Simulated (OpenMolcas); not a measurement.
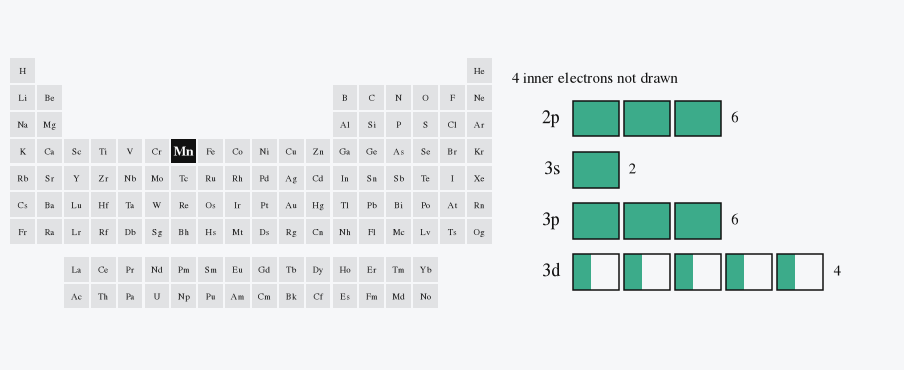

Left, the place of manganese in the periodic table; right, the outer shells of the leading configuration of the lowest level: a box for each of the 2l + 1 orbitals, shaded by the share of the shell that is filled, with the electron count at the right.

# Multiconfigurational calculation for Mn³⁺ (part 1 of 2)

- system: Mn³⁺, among 6 point charges of −1.2 e at 2.06 Å, trigonal antiprism (D3d), axial distortion 1.04, whose field is part of the energies.
- method: state-averaged CASSCF, active space 4 electrons in the shell 3d, basis ANO-RCC-VDZP, DKH2 scalar Hamiltonian, spin-orbit coupling by RASSI with atomic mean-field integrals (OpenMolcas)

### Results in brief

- outcome: converged
- energy of the lowest spin-free term: −1160.95787 hartree
- energy of the lowest spin-orbit level: −1160.95891 hartree
- largest spread among components of a term: 0.0 cm⁻¹
- hardware: 1 CPU thread, shared host
- wall time: 23 s

### Notes

Without dynamic correlation the splittings between terms come out too large, often by 20 to 50 %. Limits: point charges lack covalency, field too small at true ligand charges; small active space favours high spin, ground spin may be wrong.

### Input file
```
&GATEWAY
Coord
1

Mn 0.0 0.0 0.0
Basis=ANO-RCC-VDZP
Group=XYZ
NoMove
AngMom=0.0 0.0 0.0
AMFI
XField
3 Angstrom 0
0.000000 1.726192 1.124216 -1.200000
1.494926 -0.863096 1.124216 -1.200000
1.494926 0.863096 -1.124216 -1.200000
&SEWARD
&RASSCF
FileOrb=start.orb
Symmetry=1
Spin=5
nActEl=4 0 0
Inactive=3 6
Ras2=5 0
CIRoot=5 5 1
SDav=5
CIMx=300
Iter=120 100
PrWF=0.3
OrbListing=Nothing
MaxOrb=0
>>> COPY $Project.JobIph JOB001
&RASSCF
FileOrb=start.orb
Symmetry=1
Spin=3
nActEl=4 0 0
Inactive=3 6
Ras2=5 0
CIRoot=45 45 1
SDav=45
CIMx=300
Iter=120 100
PrWF=0.3
OrbListing=Nothing
MaxOrb=0
>>> COPY $Project.JobIph JOB002
&RASSCF
FileOrb=start.orb
Symmetry=1
Spin=1
nActEl=4 0 0
Inactive=3 6
Ras2=5 0
CIRoot=50 50 1
SDav=50
CIMx=300
Iter=120 100
PrWF=0.3
OrbListing=Nothing
MaxOrb=0
>>> COPY $Project.JobIph JOB003
&RASSI
NrOfJobIphs=3 5 45 50
1 2 3 4 5
1 2 3 4 5 6 7 8 9 10 11 12 13 14 15 16 17 18 19 20 21 22 23 24 25 26 27
28 29 30 31 32 33 34 35 36 37 38 39 40 41 42 43 44 45
1 2 3 4 5 6 7 8 9 10 11 12 13 14 15 16 17 18 19 20 21 22 23 24 25 26 27
28 29 30 31 32 33 34 35 36 37 38 39 40 41 42 43 44 45 46 47 48 49 50
IphNames
JOB001
JOB002
JOB003
EJob
SpinOrbit
DIPRint=1.0
SOCoupling=1000.0
Subsets=2
Property=9
'ANGMOM' 1 'ANGMOM' 2 'ANGMOM' 3 'MLTPL  1' 1 'MLTPL  1' 2 'MLTPL  1' 3
'AMFI' 1 'AMFI' 2 'AMFI' 3
SOProperty=3
'ANGMOM' 1 'ANGMOM' 2 'ANGMOM' 3
```

The file start.orb holds starting orbitals from an earlier step. A driver script formed the levels outside the program, from RASSI's spin-orbit matrix and the active-space energies, averaged over the components of each term or state.

### Output (extracts)
```
--- SEWARD ---
Basis set label: MN.ANO-RCC...5S4P2D1F.

      Electronic valence basis set:
      ------------------
      Associated Effective Charge  25.000000 au
      Associated Actual Charge     25.000000 au
      Nuclear Model: Point charge

      Shell  nPrim  nBasis  Cartesian Spherical Contaminant
         s      21       5        X
         p      15       4        X
         d      10       2                 X
         f       6       1                 X
                  Relativistic Douglas-Kroll-Hess integrals:
                    - DKH order of Hamiltonian: 2
                    - DKH order of Properties : 0
                  Atomic mean-field integrals
--- RASSCF ---
Wave function specifications:
      -----------------------------

      Number of closed shell electrons          18
      Number of electrons in active shells       4
      Max number of holes in RAS1 space          0
      Max nr of electrons in RAS3 space          0
      Number of inactive orbitals                9
      Number of active orbitals                  5
      Number of secondary orbitals              20
      Spin quantum number                      2.0
      State symmetry                             1
Orbital specifications:
      -----------------------

      Symmetry species                           1   2
                                                ag  au
      Frozen orbitals                            0   0
      Inactive orbitals                          3   6
      Active orbitals                            5   0
      RAS1 orbitals                              0   0
      RAS2 orbitals                              5   0
      RAS3 orbitals                              0   0
      Secondary orbitals                         7  13
      Deleted orbitals                           0   0
      Number of basis functions                 15  19
      Number of CSFs                             5
      Number of root(s) required                 5
      Iter CI   SX   CI       RASSCF       Energy    max ROT     max BLB   max BLB  Level Ln srch  Step   QN
          iter iter root      energy       change     param      element    value   shift minimum  type update
 Nr of preliminary CI iterations:   1
      Total energies have been shifted. Add                -1000.00 au
        1   1    6    0  -160.77166222    0.00E+00   1.75E-01*   5  11 2 -3.34E-01*  0.00   0.00    SX    NO
        2   1    6    0  -160.92516547   -1.54E-01* -6.22E-02    6  12 2  2.32E-01*  0.21   0.00    SX    NO
        3   1    5    0  -160.94712397   -2.20E-02* -3.37E-02    5  11 2 -7.72E-02*  0.07   0.00    SX    NO
        4   1    5    0  -160.95086742   -3.74E-03* -1.74E-02    6  12 2  4.46E-02*  0.14   0.00    SX    NO
        5   1    5    0  -160.95199617   -1.13E-03* -5.82E-03    4  10 2 -2.25E-02*  0.10   0.66    QN   YES
        6   1    4    0  -160.95239267   -3.96E-04*  9.97E-05    5  11 2 -3.72E-04*  0.11   1.02    QN   YES
        7   1    3    0  -160.95239276   -9.57E-08* -5.16E-05    6  10 1  2.33E-05   0.11   0.96    QN   YES
        8   1    3    0  -160.95239276   -1.26E-09  -1.49E-05    6  10 1 -9.54E-06   0.11   0.70    QN   YES
      Convergence after  8 iterations
        9   1    3    0  -160.95239276   -2.89E-10  -1.49E-05    6   9 2 -2.79E-07   0.11   0.70    QN   YES
      Natural orbitals and occupation numbers for root  1
      sym 1:  -0.000000   1.000000   1.000000   1.000000   1.000000
      Natural orbitals and occupation numbers for root  2
      sym 1:   1.000000  -0.000000   1.000000   1.000000   1.000000
      Natural orbitals and occupation numbers for root  3
      sym 1:   1.000000   1.000000   1.000000   1.000000  -0.000000
::    RASSCF root number  1 Total energy:  -1160.95787476
::    RASSCF root number  2 Total energy:  -1160.95787476
::    RASSCF root number  3 Total energy:  -1160.94966240
::    RASSCF root number  4 Total energy:  -1160.94966240
::    RASSCF root number  5 Total energy:  -1160.94688950
--- RASSCF ---
Wave function specifications:
      -----------------------------

      Number of closed shell electrons          18
      Number of electrons in active shells       4
      Max number of holes in RAS1 space          0
      Max nr of electrons in RAS3 space          0
      Number of inactive orbitals                9
      Number of active orbitals                  5
      Number of secondary orbitals              20
      Spin quantum number                      1.0
      State symmetry                             1
Orbital specifications:
      -----------------------

      Symmetry species                           1   2
                                                ag  au
      Frozen orbitals                            0   0
      Inactive orbitals                          3   6
      Active orbitals                            5   0
      RAS1 orbitals                              0   0
      RAS2 orbitals                              5   0
      RAS3 orbitals                              0   0
      Secondary orbitals                         7  13
      Deleted orbitals                           0   0
      Number of basis functions                 15  19
      Number of CSFs                            45
      Number of root(s) required                45
      Iter CI   SX   CI       RASSCF       Energy    max ROT     max BLB   max BLB  Level Ln srch  Step   QN
          iter iter root      energy       change     param      element    value   shift minimum  type update
 Nr of preliminary CI iterations:   1
      Total energies have been shifted. Add                -1000.00 au
        1   1    5    0  -160.78816826    0.00E+00   1.71E-02    6  13 1 -1.79E-02*  0.11   0.00    SX    NO
        2   1    5    0  -160.78921123   -1.04E-03* -5.38E-03    5  10 2 -1.96E-02*  0.09   0.00    SX    NO
        3   1    5    0  -160.78935539   -1.44E-04* -3.49E-03    4  12 2  7.60E-03*  0.10   0.00    SX    NO
        4   1    4    0  -160.78939402   -3.86E-05* -1.77E-03    4  12 2 -4.51E-03*  0.09   0.00    SX    NO
        5   1    4    0  -160.78940487   -1.08E-05* -6.27E-04    4  12 2  2.35E-03*  0.10   0.65    QN   YES
        6   1    3    0  -160.78940927   -4.40E-06*  4.33E-06    6  13 1 -5.90E-06   0.10   1.00    QN   YES
        7   1    2    0  -160.78940927   -1.34E-10  -8.09E-07    6  11 2 -1.28E-06   0.10   1.07    QN   YES
      Convergence after  7 iterations
        8   1    2    0  -160.78940927   -6.14E-12  -8.09E-07    6  10 1  1.32E-07   0.10   1.07    QN   YES
      Natural orbitals and occupation numbers for root  1
      sym 1:   0.263771   0.263771   1.485215   0.993621   0.993621
      Natural orbitals and occupation numbers for root  2
      sym 1:   0.986963   0.350810   0.994816   1.451033   0.216378
      Natural orbitals and occupation numbers for root  3
      sym 1:   0.218876   0.992906   1.451091   0.989305   0.347823
::    RASSCF root number  1 Total energy:  -1160.85424626
::    RASSCF root number  2 Total energy:  -1160.85337259
::    RASSCF root number  3 Total energy:  -1160.85337259
::    RASSCF root number  4 Total energy:  -1160.84983655
::    RASSCF root number  5 Total energy:  -1160.84983655
::    RASSCF root number  6 Total energy:  -1160.84589957
::    RASSCF root number  7 Total energy:  -1160.84508472
::    RASSCF root number  8 Total energy:  -1160.84508472
::    RASSCF root number  9 Total energy:  -1160.84466446
::    RASSCF root number 10 Total energy:  -1160.84466446
::    RASSCF root number 11 Total energy:  -1160.84441256
::    RASSCF root number 12 Total energy:  -1160.83705402
::    RASSCF root number 13 Total energy:  -1160.83453811
::    RASSCF root number 14 Total energy:  -1160.83453810
::    RASSCF root number 15 Total energy:  -1160.83424841
::    RASSCF root number 16 Total energy:  -1160.83079894
::    RASSCF root number 17 Total energy:  -1160.83021348
::    RASSCF root number 18 Total energy:  -1160.83021348
::    RASSCF root number 19 Total energy:  -1160.82375946
::    RASSCF root number 20 Total energy:  -1160.82309453
::    RASSCF root number 21 Total energy:  -1160.82309453
::    RASSCF root number 22 Total energy:  -1160.82233797
::    RASSCF root number 23 Total energy:  -1160.81925170
::    RASSCF root number 24 Total energy:  -1160.81925170
::    RASSCF root number 25 Total energy:  -1160.81853627
::    RASSCF root number 26 Total energy:  -1160.81851797
::    RASSCF root number 27 Total energy:  -1160.81851797
::    RASSCF root number 28 Total energy:  -1160.81200025
::    RASSCF root number 29 Total energy:  -1160.81200025
::    RASSCF root number 30 Total energy:  -1160.81177242
--- RASSCF ---
Wave function specifications:
      -----------------------------

      Number of closed shell electrons          18
      Number of electrons in active shells       4
      Max number of holes in RAS1 space          0
      Max nr of electrons in RAS3 space          0
      Number of inactive orbitals                9
      Number of active orbitals                  5
      Number of secondary orbitals              20
      Spin quantum number                      0.0
      State symmetry                             1
Orbital specifications:
      -----------------------

      Symmetry species                           1   2
                                                ag  au
      Frozen orbitals                            0   0
      Inactive orbitals                          3   6
      Active orbitals                            5   0
      RAS1 orbitals                              0   0
      RAS2 orbitals                              5   0
      RAS3 orbitals                              0   0
      Secondary orbitals                         7  13
      Deleted orbitals                           0   0
      Number of basis functions                 15  19
      Number of CSFs                            50
      Number of root(s) required                50
      Iter CI   SX   CI       RASSCF       Energy    max ROT     max BLB   max BLB  Level Ln srch  Step   QN
          iter iter root      energy       change     param      element    value   shift minimum  type update
 Nr of preliminary CI iterations:   1
      Total energies have been shifted. Add                -1000.00 au
        1   1    4    0  -160.70854015    0.00E+00   7.96E-03    4  11 1 -8.74E-03*  0.10   0.00    SX    NO
        2   1    5    0  -160.70879997   -2.60E-04* -2.52E-03    6  11 2 -1.00E-02*  0.08   0.00    SX    NO
        3   1    4    0  -160.70883784   -3.79E-05*  1.65E-03    4  12 2  4.01E-03*  0.09   0.00    SX    NO
        4   1    4    0  -160.70884831   -1.05E-05*  8.55E-04    6  11 2 -2.40E-03*  0.09   0.00    SX    NO
        5   1    4    0  -160.70885138   -3.07E-06*  3.06E-04    4  12 2  1.28E-03*  0.09   0.65    QN   YES
        6   1    3    0  -160.70885268   -1.30E-06*  1.42E-06    4  11 1 -1.94E-06   0.09   1.00    QN   YES
        7   1    2    0  -160.70885268   -1.82E-11  -1.47E-07    5  10 2 -5.89E-07   0.09   1.26    QN   YES
      Convergence after  7 iterations
        8   1    2    0  -160.70885268   -1.14E-12  -1.47E-07    3   9 1  2.12E-08   0.09   1.26    QN   YES
      Natural orbitals and occupation numbers for root  1
      sym 1:   1.420139   0.915772   1.088290   0.273480   0.302320
      Natural orbitals and occupation numbers for root  2
      sym 1:   0.325153   1.441620   0.952225   1.024420   0.256582
      Natural orbitals and occupation numbers for root  3
      sym 1:   0.235624   1.435338   0.658072   1.435341   0.235624
::    RASSCF root number  1 Total energy:  -1160.80118588
::    RASSCF root number  2 Total energy:  -1160.80118588
::    RASSCF root number  3 Total energy:  -1160.80111238
::    RASSCF root number  4 Total energy:  -1160.80066660
::    RASSCF root number  5 Total energy:  -1160.80066660
::    RASSCF root number  6 Total energy:  -1160.79696980
::    RASSCF root number  7 Total energy:  -1160.79449896
::    RASSCF root number  8 Total energy:  -1160.79346820
::    RASSCF root number  9 Total energy:  -1160.79346820
::    RASSCF root number 10 Total energy:  -1160.79258502
::    RASSCF root number 11 Total energy:  -1160.79258502
::    RASSCF root number 12 Total energy:  -1160.79235800
::    RASSCF root number 13 Total energy:  -1160.79098801
::    RASSCF root number 14 Total energy:  -1160.78800184
::    RASSCF root number 15 Total energy:  -1160.78800184
::    RASSCF root number 16 Total energy:  -1160.78599373
::    RASSCF root number 17 Total energy:  -1160.78210511
::    RASSCF root number 18 Total energy:  -1160.78210510
::    RASSCF root number 19 Total energy:  -1160.77592369
::    RASSCF root number 20 Total energy:  -1160.77582522
::    RASSCF root number 21 Total energy:  -1160.77582521
::    RASSCF root number 22 Total energy:  -1160.77314845
::    RASSCF root number 23 Total energy:  -1160.75331427
::    RASSCF root number 24 Total energy:  -1160.74956856
::    RASSCF root number 25 Total energy:  -1160.74956856
::    RASSCF root number 26 Total energy:  -1160.74023886
::    RASSCF root number 27 Total energy:  -1160.73799690
::    RASSCF root number 28 Total energy:  -1160.73799689
::    RASSCF root number 29 Total energy:  -1160.71220807
::    RASSCF root number 30 Total energy:  -1160.71115757
```

(Continued in part 2.)
